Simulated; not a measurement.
# Spin-resolved density of states of CoS monolayer

CoS monolayer, with a = 3.623 Å in the plane. A PBEsol calculation by the program (a plane-wave cutoff of 420 eV and 10 × 10 × 1 k-points). Moments: Co 0.5 μB, all in one direction; whether another order lies lower isn't shown here. The curves are smoothed (Gaussian, σ = 0.16 eV).

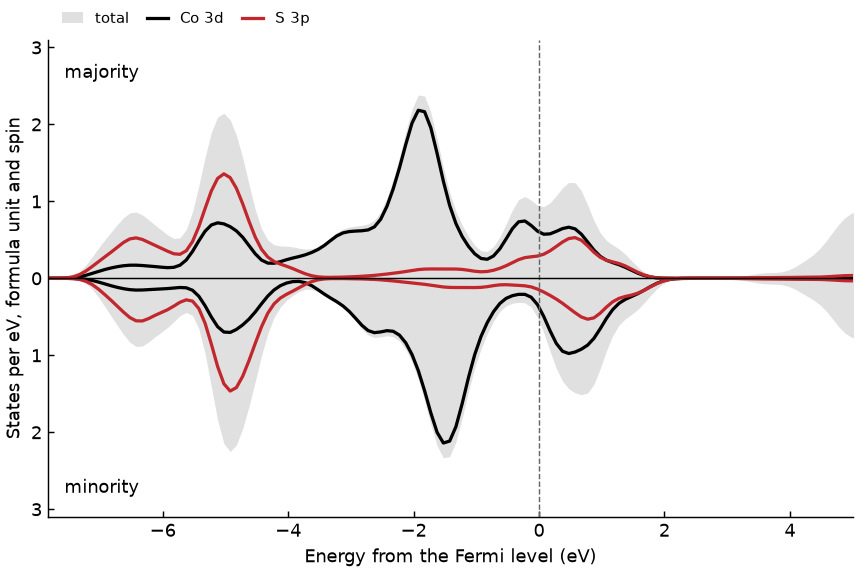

Filled majority states outnumber filled minority ones by 0.52 per formula unit: that is the net spin moment in μB. At the Fermi level the two spins have 0.77 (majority) and 0.45 (minority) states per eV and formula unit. Majority states prevail there. Averaged over filled and empty states, the Co 3d states of the two spins are centred at −2.37 and −1.92 eV, an exchange splitting of 0.45 eV. A measurement may find a gap here, which a calculation loses easily through its functional, its magnetic order or a cell that keeps atoms alike.

Measured cost: 29 s on 2 threads of Arm Neoverse V1, shared host (SCF, states at listed k-points, fields at the nuclei and DOS, PBEsol, spin-polarised, CoS, 4 atoms, k-mesh 10×10×1, cutoff 420 eV).
